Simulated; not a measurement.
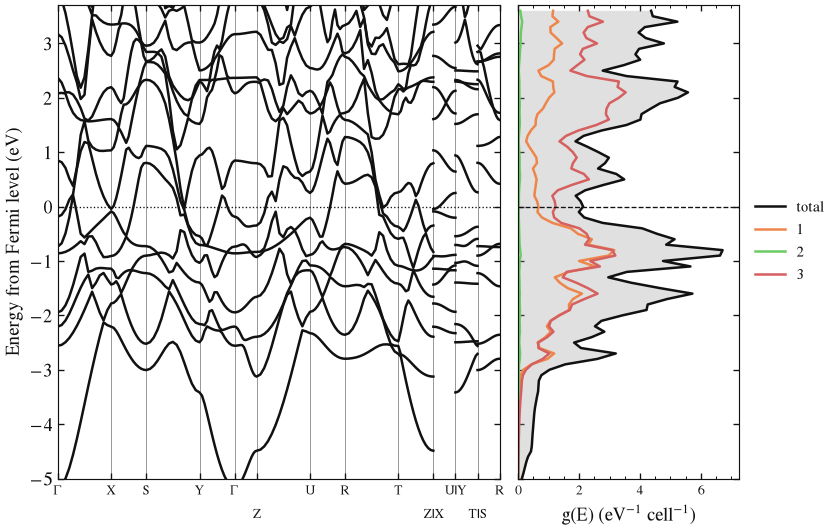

Band structure and density of states. Energies are counted from the Fermi level. The partial curves are projected on Löwdin-orthogonalised atomic shells.

The material is Hf2NbF, space group Pmmm, 4 atoms in the cell.

Computed with an electronic-structure code: DFT PBE, scalar-relativistic, plane waves, PAW, no spin polarisation, 16×10×8 k mesh, Gaussian smearing of 0.1 eV.

Q: Assign each number in the legend. The candidates: F 2p, Hf 5d, Nb 4d.

A: 1 is Nb 4d; 2 is F 2p; 3 is Hf 5d.

Q: Is there a gap at the Fermi level?

A: A metal: bands cross the Fermi level along this path.

The structure is an invented one, so it need not be a known or stable phase. Spin-orbit coupling is left out, which matters for Hf.

Cost: the PBE single point behind this (4 atoms in its input) took 2.8 min of wall time on one thread of Arm Neoverse V1, with a peak memory of 1.3 GiB. The host was shared with other jobs. The program was a development build.
